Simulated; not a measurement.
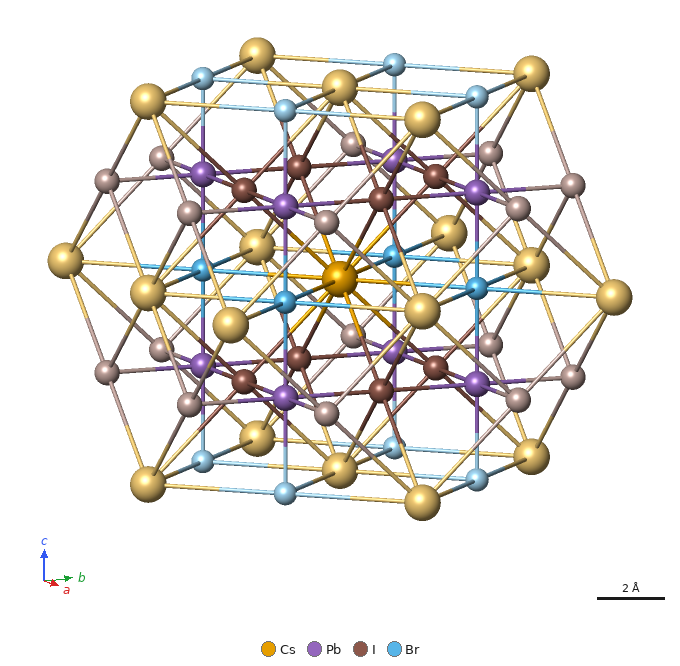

*The structure as given in the input (ball-and-stick view of the cell of the calculation, seen slightly off an axis; neighbours outside the cell are drawn fainter). An atom can appear more than once, as a periodic image.*

Near neighbours in the periodic cell (some may lie outside the picture): Cs has 4 Br at 4.44 Å and 8 I at 4.29 Å; Pb has 2 Br at 2.92 Å and 4 I at 3.14 Å; I has 4 Cs at 4.29 Å and 2 Pb at 3.14 Å; Br has 4 Cs at 4.44 Å and 2 Pb at 2.92 Å.

Run report: CsPbI2Br, single-point calculation

System: CsPbI2Br (P4/mmm, 5 atoms in the cell).
Method: DFT PBEsol, scalar-relativistic, plane waves, PAW, no spin polarisation.

The structure derives from a Materials Project entry.

The input:
```yaml
crystal:
  lattice:
    - [6.2804152003, 0.0, 0.0]
    - [0.0, 6.2804152003, 0.0]
    - [0.0, 0.0, 5.8467943152]
  atoms:
    - { symbol: Cs, position: [0.5, 0.5, 0.5] }
    - { symbol: Pb, position: [0.0, 0.0, 0.0] }
    - { symbol: I, position: [0.0, 0.5, 0.0] }
    - { symbol: I, position: [0.5, 0.0, 0.0] }
    - { symbol: Br, position: [0.0, 0.0, 0.5] }
basis:
  ecutwfc: 420
kpoints:
  mp_grid: { grid: [4, 4, 4] }
hamiltonian:
  xc: pbesol
scf:
  occupations: { method: gaussian, width: 0.05 }
output:
  forces: true
  stress: true
  eigenvalues: true
  write_density: true
  write_potential: true
  elf: true
  volumetric_format: npy
```

Launch command:
```bash
dft run input.yaml --threads 4 --pin off --max-ram 5120MiB --backend cpu --events-out ev --progress --plain --runs-dir out
```

The program's output:
```
Engine: dft, aarch64-unknown-linux-gnu
Pseudopotentials: kind: paw
Pseudopotential: Cs, paw, valence charge 9, recommended cutoff 420 eV (normal), Cs.paw
Pseudopotential: Pb, paw, valence charge 14, recommended cutoff 420 eV (normal), Pb.paw
Pseudopotential: I, paw, valence charge 17, recommended cutoff 420 eV (normal), I.paw
Pseudopotential: Br, paw, valence charge 7, recommended cutoff 420 eV (normal), Br.paw
Functional definition: PBEsol
  exchange = pbesol_x
  correlation = pbesol_c
Crystal: 5 atoms, lattice volume = 230.619 Å³
Basis set: ecut = 420 eV, 4519 PW (Γ), exchange–correlation on 90×90×80 points (8 copies of the dense FFT grid, shifted against one another)
Bands: 39, of which v1, the nominal top of the filled ones, is band 32 counted from 1 (31 counted from 0)
Symmetry: 16 space group operations
Space group: P4/mmm (ITA 123), of the structure as read, at distance tolerance 6.1e-5 Å
k-points: 18 of 64
Non-local potential: Cs, projectors of the file, l = 0: 3, l = 1: 2, l = 2: 2, l = 3: 2
Non-local potential: Pb, projectors of the file, l = 0: 2, l = 1: 2, l = 2: 2, l = 3: 2
Non-local potential: I, projectors of the file, l = 0: 2, l = 1: 2, l = 2: 2, l = 3: 2
Non-local potential: Br, projectors of the file, l = 0: 2, l = 1: 2, l = 2: 2
PAW form: soft (Blöchl's): semilocal exchange-correlation on the pseudo side does not see the compensation charge
PAW frozen core: Cs, regenerated for the run's functional, and the local potential with it (the file was generated under x = pbe(κ = 0.804, μ = 0.2195149727645171), c = pbe(β = 0.06672455060314922))
PAW frozen core: Pb, regenerated for the run's functional, and the local potential with it (the file was generated under x = pbe(κ = 0.804, μ = 0.2195149727645171), c = pbe(β = 0.06672455060314922))
PAW frozen core: I, regenerated for the run's functional, and the local potential with it (the file was generated under x = pbe(κ = 0.804, μ = 0.2195149727645171), c = pbe(β = 0.06672455060314922))
PAW frozen core: Br, regenerated for the run's functional, and the local potential with it (the file was generated under x = pbe(κ = 0.804, μ = 0.2195149727645171), c = pbe(β = 0.06672455060314922))
PAW one-centre angular grid: Cs, 194 points (default); XC on 64 Gauss nodes
PAW one-centre angular grid: Pb, 590 points (default); XC on 64 Gauss nodes
PAW one-centre angular grid: I, 590 points (default); XC on 64 Gauss nodes
PAW one-centre angular grid: Br, 110 points (default); XC on 64 Gauss nodes
Initial density: superposition of atomic densities (neutral atoms: chi_scale 0, normalization atom), corrected by the library's trained network
Initial wavefunctions: pseudopotential atomic-orbital guess
Functional: x = pbesol(κ = 0.804, μ = 0.12345679012345678), c = pbesol(β = 0.046)
SCF iter   1: F=—  HF=-34947.080184 eV  |F-HF|=—  |Δ(HF+E_count)|=         —  Δρ=1.47e-3  dr2=8.00e-3  ethr=1.77e-3  ⟨swp⟩=10.1  Hψ=3615  notcnv=0  defer=2
preconditioner: auto → Resta (q_TF=auto, 2.203 Å⁻¹)  ε∞=2.6  [insulator: Δε(μ)=1.187 eV  Ē_g=12.504 eV  σ=0.050 eV  W_gap=1.00  n_scr=32 (ndim 8)  ℏωp=15.8 eV  f_vac=0.123  D(μ)=0.00/eV (n_scr^D=0)  ε∞_Penn≈2.6]
SCF iter   2: F=—  HF=-34947.077608 eV  |F-HF|=—  |Δ(HF+E_count)|=   2.58e-3  Δρ=9.56e-4  dr2=2.13e-3  ethr=1.25e-5  ⟨swp⟩=2.1  Hψ=1434  notcnv=0  defer=17
SCF iter   3: F=—  HF=-34947.077907 eV  |F-HF|=—  |Δ(HF+E_count)|=   3.00e-4  Δρ=3.31e-4  dr2=2.03e-4  ethr=3.34e-6  ⟨swp⟩=2.1  Hψ=1243  notcnv=0  defer=17
SCF iter   4: F=—  HF=-34947.077794 eV  |F-HF|=—  |Δ(HF+E_count)|=   1.13e-4  Δρ=1.00e-4  dr2=2.71e-5  ethr=3.16e-7  ⟨swp⟩=2.0  Hψ=1240  notcnv=0  defer=17
SCF iter   5: F=—  HF=-34947.077768 eV  |F-HF|=—  |Δ(HF+E_count)|=   2.63e-5  Δρ=1.51e-5  dr2=8.57e-7  ethr=4.24e-8  ⟨swp⟩=2.0  Hψ=1241  notcnv=0  defer=17
SCF iter   6: F=-34947.077769 eV  HF=-34947.077769 eV  |F-HF|=1.70e-8  |Δ(HF+E_count)|=   1.40e-6  Δρ=5.28e-6  dr2=7.89e-8  ethr=1.56e-10  ⟨swp⟩=17.3  Hψ=6223  notcnv=0
SCF 1 converged in 6 iterations: F = -34947.077769 eV  dr2 = 7.89e-8
  greatest PAW one-centre occupation: 0.999 electrons in one spin orbital (limit 2), on the I atom at site 3 (counted from 0), in its partial waves of l = 2
```

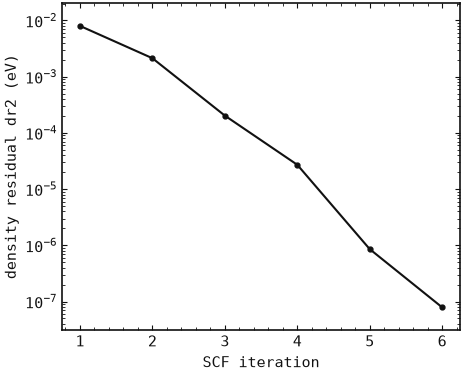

*Convergence of the self-consistent field: density residual dr2 against the SCF iteration.*

The residual falls at every step.

```
SCF converged after 6 iterations
Free energy (F): -34947.077769 eV
Harris-Foulkes:  -34947.077769 eV  (|F-HF|=1.70e-8)
Internal energy: -34947.077769 eV  (E = F + TS)
E sigma→0 (E₀):  -34947.077769 eV
Fermi energy:    4.783710 eV
--- Per-component energies (eV) ---
  E_band       = -1010.356715
  E_kinetic    = 940.949316
  E_local      = -6967.082291  (includes V_loc(G=0)·N_el)
  E_nonlocal   = 276.600481
  E_hartree    = 3278.955835
  E_xc         = -907.680257
  E_vxc        = -619.394284  (∫ρ·V_xc dr)
  E_paw        = -26913.165308  (= ΣΔE_a)
  E_vpaw       = -1199.356583  (= ΣTr[D̂ρ^β])
  E_aug_tail   = 0.000034  (compensation charges beyond the density's cutoff)
  E_ewald      = -4656.778410
  E_core_change = 1.122831  (= ΣΔE_core)
  E_smearing   = -0.000000  (= −TS)
  E_closure    = -0.000000  (closes the sum)
  Σ components = -34947.077769   (vs F -34947.077769, Δ=0.00e0)
--- Forces (eV/Å), atoms counted from 1 ---
  atom   1  Cs     0.00000000    -0.00000000     0.00000000
  atom   2  Pb    -0.00000000    -0.00000000     0.00000000
  atom   3  I      0.00000000    -0.00000000     0.00000000
  atom   4  I     -0.00000000     0.00000000     0.00000000
  atom   5  Br    -0.00000000    -0.00000000     0.00000000
  max |Σ_I F_I| component: 4.85e-29 eV/Å
--- Stress (GPa, compression-positive) ---
       -0.002302       0.000000       0.000000
        0.000000      -0.002302       0.000000
        0.000000       0.000000       0.106827
  P = ⅓ Tr σ = 0.0341 GPa (0.341 kbar)
--- Band table (eV; the first three rows and the last of 18) ---
  k-point 0: bands = ["-40.1910", "-40.1908", "-40.1586", "-40.1582", "-40.1539", "-40.1539", "-40.0685", "-40.0685", "-40.0677", "-40.0675", "-17.3130", "-12.6449", "-12.6008", "-12.5278", "-12.5111", "-12.5111", "-10.0557", "-8.1019", "-7.6157", "-4.0842", "-4.0818", "-4.0818", "-2.8348", "-0.0325", "0.2254", "0.2254", "2.3181", "2.3181", "2.6015", "2.6067", "2.6459", "2.6459", "7.0183", "7.8447", "8.2959", "8.4389", "8.6649", "8.6649", "9.7860"]
  k-point 1: bands = ["-40.1910", "-40.1908", "-40.1586", "-40.1582", "-40.1539", "-40.1539", "-40.0685", "-40.0685", "-40.0677", "-40.0675", "-17.3125", "-12.6106", "-12.6008", "-12.5278", "-12.5116", "-12.5116", "-10.0663", "-8.1666", "-7.6126", "-4.0804", "-4.0755", "-4.0755", "-3.2676", "0.3021", "0.3021", "1.0157", "2.1764", "2.1764", "2.4817", "2.4842", "2.5924", "2.5924", "7.6912", "8.2513", "8.4229", "8.6759", "8.9012", "9.1104", "9.1104"]
  k-point 2: bands = ["-40.1910", "-40.1908", "-40.1586", "-40.1582", "-40.1539", "-40.1539", "-40.0685", "-40.0685", "-40.0677", "-40.0675", "-17.3120", "-12.6008", "-12.5752", "-12.5278", "-12.5121", "-12.5121", "-10.0779", "-8.2321", "-7.6095", "-4.0837", "-4.0691", "-4.0691", "-3.5540", "0.3896", "0.3896", "1.7968", "2.0257", "2.0257", "2.3715", "2.5419", "2.5419", "2.8926", "6.5826", "8.7670", "8.8918", "9.3466", "9.3466", "9.3483", "9.3983"]
  k-point 17: bands = ["-40.1908", "-40.1908", "-40.1584", "-40.1584", "-40.1539", "-40.1538", "-40.0685", "-40.0684", "-40.0676", "-40.0676", "-17.3114", "-12.5783", "-12.5674", "-12.5292", "-12.5128", "-12.5128", "-10.0758", "-7.8790", "-7.8790", "-4.7270", "-4.1298", "-4.0959", "-4.0959", "1.5528", "1.5528", "1.6971", "2.2132", "2.5337", "2.9444", "2.9444", "3.0940", "4.1807", "5.3882", "5.3882", "5.5838", "8.0485", "8.9604", "8.9604", "9.0871"]
```

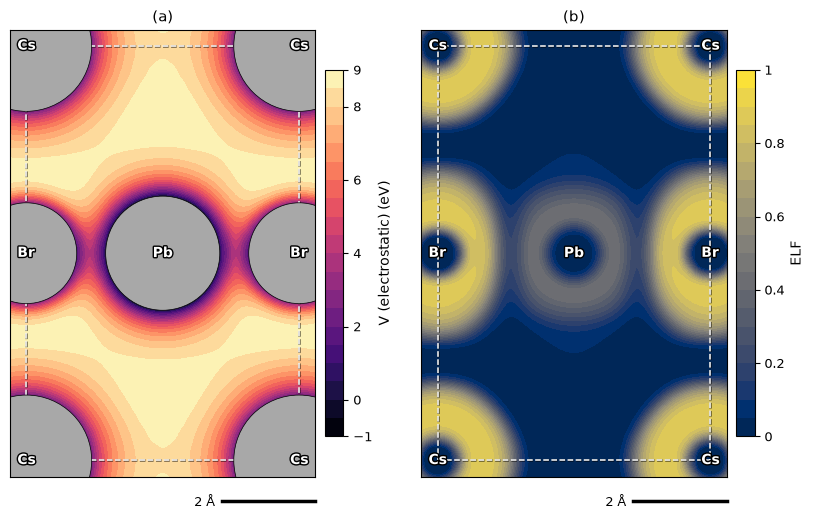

*(a) electrostatic potential (local pseudopotential plus Hartree) felt by an electron; (b) electron localisation function on the (110) plane of the conventional cell. Grey discs, where drawn, cover atomic cores.*

Atoms in the plane: Cs, Pb and Br. Pb–Br (2.92 Å): the ELF peaks at about 0.85 in the valence shell of Br, 0.8 Å from its nucleus, and drops to about 0.20 between the two atoms. Cs–Br (4.44 Å): the ELF is about 0 at the midpoint, as expected for two separate closed shells. The strong features right at Cs lie inside the PAW spheres (semicore, d or f shells) and say nothing about bonding. Outside the cores the potential energy rises away from the atoms and is highest about 2.3 Å from the nearest atoms; outside the discs it spans about 9 eV, and its zero is arbitrary. Core electrons are frozen (PAW), so the fields are smoothed inside the atomic spheres.

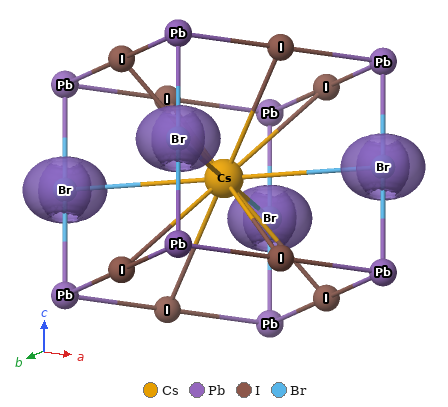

*Isosurface of the electron localisation function at 0.85 (purple), seen at an oblique angle. Only the valence region is drawn (cores and ρ < 0.01 e/Å³ removed). Sticks mark near contacts. The outline is the cell set on symmetry axes.*

Along the contacts the grid gives the following. Pb–Br (2.92 Å): the ELF peaks at about 0.85 in the valence shell of Br, 0.8 Å from its nucleus, and drops to about 0.20 between the two atoms. Pb–I (3.14 Å): the ELF peaks at about 0.65 in the valence shell of I, 1.2 Å from its nucleus, and drops to about 0.25 between the two atoms.

Summary:

```tsv
quantity	value
outcome	converged
space group (tolerance 0.01 Å)	P4/mmm (123)
electrons treated	64
free energy	−34947.0778 eV
Fermi energy	4.784 eV
gap on the k-point mesh	1.21 eV
pressure	0.03 GPa
largest force (length of the vector)	under 0.001 eV/Å
hardware	4 threads of Arm Neoverse N1, 54 GiB of memory available, shared host
wall time	7.7 s (CPU time 28 s)
peak memory	0.66 GiB
```

Spin–orbit coupling is left out, which matters for Pb.
